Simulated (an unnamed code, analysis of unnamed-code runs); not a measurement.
# LiBr (Fm-3m): Li_i (8-fold void), q = +1

Aim: the structure, spin and electronic states of Li_i (8-fold void) in LiBr (Fm-3m) with charge +1. The model is a cell of 54 host atoms with 1 Li put in.

Calculated with the unnamed code; plane-wave PAW DFT, PBE; relaxation and single points of a defect supercell at fixed charge in a uniform background.

### 1. Set-up

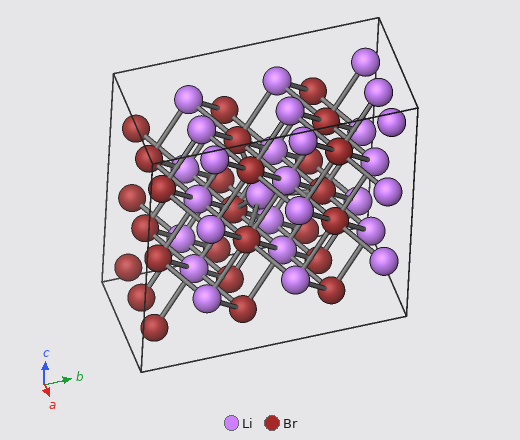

Start, viewed slightly off an axis; lithium purple, bromine red. Bonds to atoms that aren't drawn are left out.

The cell holds 55 atoms: 28 Li and 27 Br. Cell: a = 11.686 Å, b = 11.686 Å, c = 11.686 Å, α = 60.0°, β = 60.0°, γ = 60.0°. It derives from LiBr (space group Fm-3m). Nearest the centre at fractional (0.917, 0.250, 0.250): Li55 at 0.00 Å, Li9 at 2.39 Å, Br2 at 2.39 Å, Li3 at 2.39 Å, Br40 at 2.39 Å, Br44 at 2.39 Å, Li7 at 2.39 Å, Li45 at 2.39 Å. The cell carries charge +1.

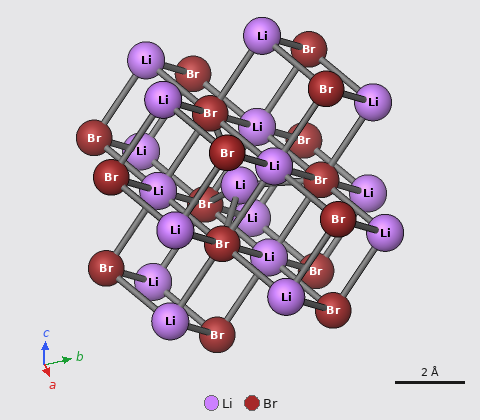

The atoms within 5 Å of the centre.

Known beforehand: the electronic dielectric constant, 3.56, and the static one, 12.63, from a response run on this crystal (DFPT, PBEsol) at that run's own cell.

The cell's shortest repeat is 11.7 Å.

### 2. Relaxation, PBE

Each atom starts 0.05 Å or so off its site in a random direction: a symmetric start keeps its symmetry, and would miss off-centre moves and Jahn–Teller distortions. Forces are taken at the zone centre alone. The cell holds 1 electron fewer than the neutral one, with a uniform background that keeps it neutral on the whole.

qp1.relax_smeared/input.yaml

```yaml
crystal:
  lattice:
    - [0.0, 8.26332067, 8.26332067]
    - [8.26332067, 0.0, 8.26332067]
    - [8.26332067, 8.26332067, 0.0]
  atoms:
    - { symbol: Li, position: [0.0, 0.0, 0.0] }
    - { symbol: Br, position: [0.16666667, 0.16666667, 0.16666667] }
    - { symbol: Li, position: [0.0, 0.0, 0.33333333] }
    - { symbol: Br, position: [0.16666667, 0.16666667, 0.5] }
    - { symbol: Li, position: [0.0, 0.0, 0.66666667] }
    - { symbol: Br, position: [0.16666667, 0.16666667, 0.83333333] }
    - { symbol: Li, position: [0.0, 0.33333333, 0.0] }
    - { symbol: Br, position: [0.16666667, 0.5, 0.16666667] }
    - { symbol: Li, position: [0.0, 0.33333333, 0.33333333] }
    - { symbol: Br, position: [0.16666667, 0.5, 0.5] }
    - { symbol: Li, position: [0.0, 0.33333333, 0.66666667] }
    - { symbol: Br, position: [0.16666667, 0.5, 0.83333333] }
    - { symbol: Li, position: [0.0, 0.66666667, 0.0] }
    - { symbol: Br, position: [0.16666667, 0.83333333, 0.16666667] }
    - { symbol: Li, position: [0.0, 0.66666667, 0.33333333] }
    - { symbol: Br, position: [0.16666667, 0.83333333, 0.5] }
    - { symbol: Li, position: [0.0, 0.66666667, 0.66666667] }
    - { symbol: Br, position: [0.16666667, 0.83333333, 0.83333333] }
    - { symbol: Li, position: [0.33333333, 0.0, 0.0] }
    - { symbol: Br, position: [0.5, 0.16666667, 0.16666667] }
    - { symbol: Li, position: [0.33333333, 0.0, 0.33333333] }
    - { symbol: Br, position: [0.5, 0.16666667, 0.5] }
    - { symbol: Li, position: [0.33333333, 0.0, 0.66666667] }
    - { symbol: Br, position: [0.5, 0.16666667, 0.83333333] }
    - { symbol: Li, position: [0.33333333, 0.33333333, 0.0] }
    - { symbol: Br, position: [0.5, 0.5, 0.16666667] }
    - { symbol: Li, position: [0.33333333, 0.33333333, 0.33333333] }
    - { symbol: Br, position: [0.5, 0.5, 0.5] }
    - { symbol: Li, position: [0.33333333, 0.33333333, 0.66666667] }
    - { symbol: Br, position: [0.5, 0.5, 0.83333333] }
    - { symbol: Li, position: [0.33333333, 0.66666667, 0.0] }
    - { symbol: Br, position: [0.5, 0.83333333, 0.16666667] }
    - { symbol: Li, position: [0.33333333, 0.66666667, 0.33333333] }
    - { symbol: Br, position: [0.5, 0.83333333, 0.5] }
    - { symbol: Li, position: [0.33333333, 0.66666667, 0.66666667] }
    - { symbol: Br, position: [0.5, 0.83333333, 0.83333333] }
    - { symbol: Li, position: [0.66666667, 0.0, 0.0] }
    - { symbol: Br, position: [0.83333333, 0.16666667, 0.16666667] }
    - { symbol: Li, position: [0.66666667, 0.0, 0.33333333] }
    - { symbol: Br, position: [0.83333333, 0.16666667, 0.5] }
    - { symbol: Li, position: [0.66666667, 0.0, 0.66666667] }
    - { symbol: Br, position: [0.83333333, 0.16666667, 0.83333333] }
    - { symbol: Li, position: [0.66666667, 0.33333333, 0.0] }
    - { symbol: Br, position: [0.83333333, 0.5, 0.16666667] }
    - { symbol: Li, position: [0.66666667, 0.33333333, 0.33333333] }
    - { symbol: Br, position: [0.83333333, 0.5, 0.5] }
    - { symbol: Li, position: [0.66666667, 0.33333333, 0.66666667] }
    - { symbol: Br, position: [0.83333333, 0.5, 0.83333333] }
    - { symbol: Li, position: [0.66666667, 0.66666667, 0.0] }
    - { symbol: Br, position: [0.83333333, 0.83333333, 0.16666667] }
    - { symbol: Li, position: [0.66666667, 0.66666667, 0.33333333] }
    - { symbol: Br, position: [0.83333333, 0.83333333, 0.5] }
    - { symbol: Li, position: [0.66666667, 0.66666667, 0.66666667] }
    - { symbol: Br, position: [0.83333333, 0.83333333, 0.83333333] }
    - { symbol: Li, position: [0.916667, 0.25, 0.25] }
  host:
    repeats: [3, 3, 3]
    atoms:
      - { symbol: Li, position: [0.0, 0.0, 0.0] }
      - { symbol: Br, position: [0.5, 0.5, 0.5] }
total_charge: 1
basis:
  ecutwfc: 420
  xc_grid: 2
hamiltonian:
  xc: pbe
kpoints:
  mp_grid: { grid: [1, 1, 1] }
scf:
  occupations: { method: fermi_dirac, width: 0.01 }
  max_iter: 100
output:
  forces: true
  charged_corrections:
    epsilon: 3.56
    static_epsilon: 12.63
    defect_position: [0.916667, 0.25, 0.25]
relax:
  f_tol: 0.01
  max_steps: 80
  random_displacement: { amplitude: 0.05, seed: 5786 }
checkpoint:
  write: "../qp1.relax_smeared.run"
  compress: false
  write_wavefunctions: true
  write_every: 100000
```

Launch:

```bash
dft run input.yaml --threads 4 --pin off --max-ram 7536MiB --backend cpu --events-out ev --progress --plain --runs-dir out
```

Numbers of over 12 decimals in the logs are rounded to 6 here.

The log of the run:

```text
[... repeated set-up lines and file paths are left out, and long positions are rounded to six places ...]
Engine: dft, x86_64-unknown-linux-gnu
Pseudopotentials: kind: paw
Pseudopotential: Li, paw, valence charge 3, recommended cutoff 420 eV (normal), Li.paw
Pseudopotential: Br, paw, valence charge 7, recommended cutoff 420 eV (normal), Br.paw
Functional definition: PBE
  parameter kappa = 0.804
  parameter beta = 0.066725
  exchange = pbe_x(kappa = kappa, mu = beta*pi^2/3)
  correlation = pbe_c(beta = beta)
Crystal: 55 atoms, lattice volume = 1128.480 Å³
Basis set: ecut = 420 eV, 22123 PW (Γ), exchange–correlation on 160×160×160 points (8 copies of the dense FFT grid, shifted against one another)
Bands: 191, of which v1, the nominal top of the filled ones, is band 136 counted from 1 (135 counted from 0)
Symmetry: 1 space group operations
k-points: 1
Non-local potential: Li, projectors of the file, l = 0: 3, l = 1: 2, l = 2: 1
Non-local potential: Br, projectors of the file, l = 0: 2, l = 1: 2, l = 2: 2
PAW form: soft (Blöchl's): semilocal exchange-correlation on the pseudo side does not see the compensation charge
PAW one-centre angular grid: Li, 110 points (default); XC on 64 Gauss nodes
PAW one-centre angular grid: Br, 110 points (default); XC on 64 Gauss nodes
Initial density: superposition of atomic densities (neutral atoms scaled as one to the charged cell's electrons: chi_scale 0, normalization atom), corrected by the library's trained network
Initial wavefunctions: pseudopotential atomic-orbital guess
Functional: x = pbe(κ = 0.804, μ = 0.219515), c = pbe(β = 0.066725)
SCF iter   1: F=—  HF=-80962.664095 eV  |F-HF|=—  |Δ(HF+E_count)|=         —  Δρ=2.62e-3  dr2=9.95e-2  ethr=1.77e-3  ⟨swp⟩=9.0  Hψ=911  notcnv=0  defer=32
preconditioner: auto → Resta (q_TF=auto, 2.152 Å⁻¹)  ε∞=2.9  [insulator: Δε(μ)=4.638 eV  Ē_g=11.839 eV  σ=0.010 eV  W_gap=1.00  n_scr=180 (ndim 8)  ℏωp=16.2 eV  f_vac=0.000  D(μ)=0.00/eV (n_scr^D=0)  ε∞_Penn≈2.9]
SCF iter   2: F=—  HF=-80962.642732 eV  |F-HF|=—  |Δ(HF+E_count)|=   2.14e-2  Δρ=1.16e-3  dr2=1.75e-2  ethr=3.66e-5  ⟨swp⟩=3.0  Hψ=316  notcnv=0  defer=50
SCF iter   3: F=—  HF=-80962.640715 eV  |F-HF|=—  |Δ(HF+E_count)|=   2.02e-3  Δρ=2.58e-4  dr2=9.07e-4  ethr=6.43e-6  ⟨swp⟩=2.0  Hψ=242  notcnv=0  defer=50
SCF iter   4: F=—  HF=-80962.642200 eV  |F-HF|=—  |Δ(HF+E_count)|=   1.48e-3  Δρ=4.65e-5  dr2=2.22e-5  ethr=3.34e-7  ⟨swp⟩=2.0  Hψ=249  notcnv=0  defer=50
iter 5 did not close the SCF: its close was put off for the readings that it lacked (scf_convergence_deferred on its scf_iter line)
SCF iter   5: F=-80962.642235 eV  HF=-80962.642234 eV  |F-HF|=9.01e-7  |Δ(HF+E_count)|=   3.41e-5  Δρ=9.90e-6  dr2=1.53e-6  ethr=8.17e-9  ⟨swp⟩=2.0  Hψ=244  notcnv=0  defer=50
SCF iter   6: F=-80962.642235 eV  HF=-80962.642235 eV  |F-HF|=2.27e-8  |Δ(HF+E_count)|=   1.54e-6  Δρ=1.94e-6  dr2=5.96e-8  ethr=5.63e-10  ⟨swp⟩=2.0  Hψ=580  notcnv=0
SCF 1 converged in 6 iterations: F = -80962.642235 eV  dr2 = 5.96e-8
  greatest PAW one-centre occupation: 1.000 electrons in one spin orbital (limit 2), on the Li atom at site 54 (counted from 0), in its partial waves of l = 0
relax step   1: F+E_penalty+E_count = -80962.64223527 eV  Δ(F+E_penalty+E_count) = +0.000e0 eV  max|allowed force component| = 7.311e-1 eV/Å  Δτ_max = 0.0000 Å  (6 SCF iters, dr2 threshold 2.50e-6 eV, accepted)
[... the SCF cycles and remarks between the steps are left out from here to the last step ...]
relax step   2: F+E_penalty+E_count = -80963.49162602 eV  Δ(F+E_penalty+E_count) = -8.494e-1 eV  max|allowed force component| = 3.246e-1 eV/Å  Δτ_max = 0.1950 Å  (5 SCF iters, dr2 threshold 3.34e-5 eV, accepted)
relax step   3: F+E_penalty+E_count = -80963.74090312 eV  Δ(F+E_penalty+E_count) = -2.493e-1 eV  max|allowed force component| = 1.005e-1 eV/Å  Δτ_max = 0.2000 Å  (5 SCF iters, dr2 threshold 6.59e-6 eV, accepted)
relax step   4: F+E_penalty+E_count = -80963.77617537 eV  Δ(F+E_penalty+E_count) = -3.527e-2 eV  max|allowed force component| = 7.124e-3 eV/Å  Δτ_max = 0.1167 Å  (6 SCF iters, dr2 threshold 9.68e-7 eV, accepted)
iter 1 solved again at ethr=1.96e-11 eV; its pass at ethr=3.10e-3 eV (dr2=5.34e-8 eV) is discarded
SCF iter   1: F=—  HF=-80963.776184 eV  |F-HF|=—  |Δ(HF+E_count)|=         —  Δρ=2.18e-6  dr2=5.56e-8  ethr=1.96e-11  ⟨swp⟩=2.0  Hψ=600  notcnv=0  defer=46
SCF iter   2: F=-80963.776175 eV  HF=-80963.776175 eV  |F-HF|=1.84e-8  |Δ(HF+E_count)|=   8.93e-6  Δρ=1.10e-6  dr2=1.70e-8  ethr=1.96e-11  ⟨swp⟩=4.0  Hψ=599  notcnv=0
SCF 5 converged in 2 iterations: F = -80963.776175 eV  dr2 = 1.70e-8
relax step   5: F+E_penalty+E_count = -80963.77617538 eV  Δ(F+E_penalty+E_count) = -3.987e-9 eV  max|allowed force component| = 7.111e-3 eV/Å  Δτ_max = 0.0000 Å  (2 SCF iters, accepted)
NSCF: frozen V_eff on 1 k-points
the band table was solved once a step of the walk had ended and its energy, with any forces and stress, was formed, with the checks that follow a solve (1117 applications of the Hamiltonian). They found nothing against the state; [...]
SCF converged after 2 iterations
Free energy (F): -80963.776175 eV
Harris-Foulkes:  -80963.776175 eV  (|F-HF|=1.84e-8)
Internal energy: -80963.776175 eV  (E = F + TS)
E sigma→0 (E₀):  -80963.776175 eV
Fermi energy:    4.551151 eV
--- Per-component energies (eV) ---
  E_band       = -2826.680897
  E_kinetic    = 4229.977441
  E_local      = -8570.790191  (includes V_loc(G=0)·N_el)
  E_nonlocal   = 968.087965
  E_hartree    = 2210.519508
  E_xc         = -7459.597214
  E_vxc        = -3205.887537  (∫ρ·V_xc dr)
  E_paw        = -61246.013392  (= ΣΔE_a)
  E_vpaw       = -669.107979  (= ΣTr[D̂ρ^β])
  E_aug_tail   = 0.000174  (compensation charges beyond the density's cutoff)
  E_ewald      = -11095.960466
  E_smearing   = -0.000000  (= −TS)
  E_closure    = -0.000000  (closes the sum)
  E_deformation_potential = 10.667075  (in the stress; not in F)
  Σ components = -80963.776175   (vs F -80963.776175, Δ=0.00e0)
--- Forces (eV/Å), atoms counted from 1 ---
  atom   1  Li     0.00211231     0.00071031    -0.00097072
  atom   2  Br    -0.00200335     0.00384970     0.00488014
  atom   3  Li     0.00649025    -0.00367990     0.00497542
  [... 3 atoms left out ...]
  atom   7  Li     0.00610589     0.00457133    -0.00445619
  [... 1 atom left out ...]
  atom   9  Li    -0.00408653    -0.00365946    -0.00425940
  [... 15 atoms left out ...]
  atom  25  Li    -0.00317133     0.00064087    -0.00356335
  [... 12 atoms left out ...]
  atom  38  Br    -0.00178576    -0.00508125    -0.00455038
  [... 1 atom left out ...]
  atom  40  Br     0.00415781     0.00491920    -0.00351767
  [... 3 atoms left out ...]
  atom  44  Br     0.00436033    -0.00503269     0.00356815
  atom  45  Li    -0.00634934     0.00366026     0.00629647
  [... 9 atoms left out ...]
  atom  55  Li    -0.00112544     0.00049367    -0.00111415
  max |Σ_I F_I| component: 6.34e-6 eV/Å
--- Charged-cell corrections in eV (Makov–Payne, q = +1.000 e, ε = 12.630) ---
  F (periodic)     = -80963.776175  (uncorrected; the corrections below are reported, never added to it)
  E_corr1          = +0.158147  (monopole, q²α_M/2εL)
  F Makov-Payne    = -80963.618029  (F + E_corr1; no measured alignment; for a localised charge, not one spread in a band: unchecked)
  no potential alignment in this run, which stands beside a crystal: run the host's input off dft write-host-input, and read the two finished runs by dft place-levels (neither reads a slab, a wire or a sheet, whose cell leaves a vacuum)
--- Band table (eV) ---
  k-point 0: bands = ["-42.3698", "-42.3687", "-42.3682", "-42.3682", [... 183 left out ...] "11.1876", "11.3828", "11.3860", "11.3880"]
--- Relaxed structure (5 steps of the walk, 5 accepted, 0 SCFs on fresh bases) ---
  F+E_penalty+E_count = -80963.77617538 eV   max|allowed force component| = 7.111e-3 eV/Å
  atoms:
    - { symbol: Li, position: [0.000186, -0.002252, -0.002375] }
    - { symbol: Br, position: [0.168254, 0.165720, 0.165769] }
    - { symbol: Li, position: [0.016232, -0.048888, 0.348536] }
    [... 3 atoms left out ...]
    - { symbol: Li, position: [0.016666, 0.348866, -0.048828] }
    [... 1 atom left out ...]
    - { symbol: Li, position: [0.015121, 0.350317, 0.349866] }
    [... 15 atoms left out ...]
    - { symbol: Li, position: [0.336970, 0.334091, -0.001978] }
    [... 12 atoms left out ...]
    - { symbol: Br, position: [0.833275, 0.165334, 0.166145] }
    [... 1 atom left out ...]
    - { symbol: Br, position: [0.831590, 0.166918, 0.501934] }
    [... 3 atoms left out ...]
    - { symbol: Br, position: [0.832637, 0.501911, 0.166676] }
    - { symbol: Li, position: [0.617324, 0.349382, 0.351088] }
    [... 9 atoms left out ...]
    - { symbol: Li, position: [0.916383, 0.250123, 0.250082] }
```

Wall time 6.7 s (4 threads of AMD EPYC 9R45 (Zen 5), shared host); peak memory 1.1 GiB.

The steps of the relaxation:

| step | energy less that of the first step (eV) | largest force component (eV/Å) |
| --- | --- | --- |
| 1 | 0.0000 | 0.7311 |
| 2 | -0.8494 | 0.3246 |
| 3 | -1.0987 | 0.1005 |
| 4 | -1.1339 | 0.0071 |
| 5 | -1.1339 | 0.0071 |

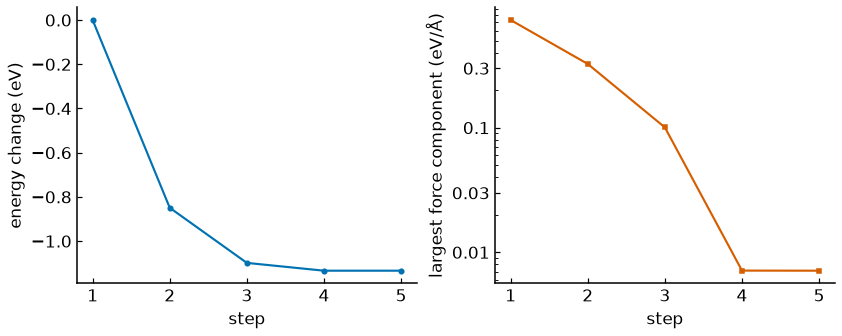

Energy and largest force along the relaxation.

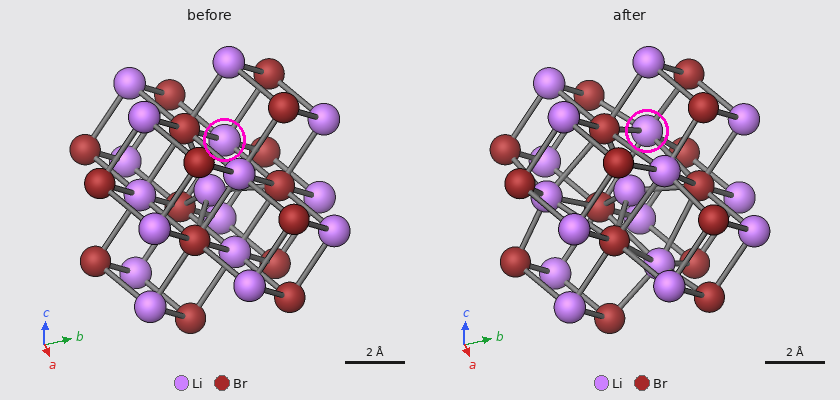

Before and after: the atoms that start within 5 Å of the centre. Li45, which moves most, is ringed if it is among them.

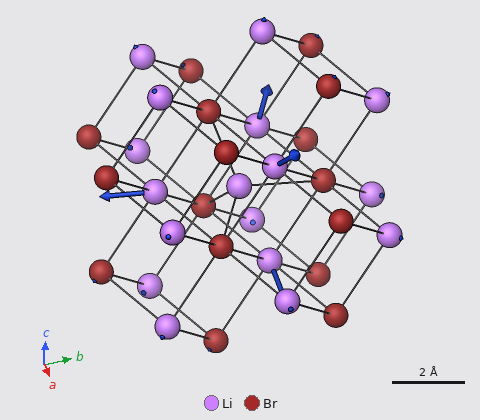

Displacements in the relaxation from the typed sites near the centre, exaggerated, the mean shift taken out; the longest in the cell stands for 0.47 Å.

The atoms that moved most (Å, from the sites as typed, ahead of the random displacement, the mean shift of all atoms taken out):

| atom | dx | dy | dz | length |
| --- | --- | --- | --- | --- |
| Li45 | 0.278 | -0.259 | -0.273 | 0.468 |
| Li7 | -0.276 | -0.264 | 0.269 | 0.467 |
| Li3 | -0.280 | 0.261 | -0.267 | 0.467 |
| Li9 | 0.276 | 0.263 | 0.268 | 0.466 |
| Li19 | -0.042 | 0.014 | 0.015 | 0.047 |
| Li47 | 0.042 | 0.014 | -0.015 | 0.047 |
| Li51 | 0.041 | -0.016 | 0.015 | 0.047 |
| Li1 | -0.040 | -0.017 | -0.015 | 0.045 |

The largest force component ends at 0.0071 eV/Å, within the tolerance of 0.01 eV/Å. The energy fell by 1.13 eV, counted from the randomly displaced start.

Neighbours of Li55 at the end:

| atom | distance (Å) |
| --- | --- |
| Br44 | 2.402 |
| Br38 | 2.403 |
| Br40 | 2.403 |
| Br2 | 2.403 |
| Li9 | 2.850 |
| Li7 | 2.852 |
| Li3 | 2.853 |
| Li45 | 2.854 |

(Part 1 of 2 ends here.)

[Logs are printed without paths, hosts, clocks, repeated set-up lines and the standing remarks that a program may print on its own settings, such as how far it seeks lower states.]

[Hosts, paths, dates, database ids (printed as entryN), source tags and the programs' standing remarks are cut or masked in the printed files.]

[A defect's name tells the site on which it was built; relaxed atoms can leave that site.]

[For some hosts the program warned that the k-mesh of the response run may be too coarse for force constants and the static dielectric constant; such warnings are not shown here.]
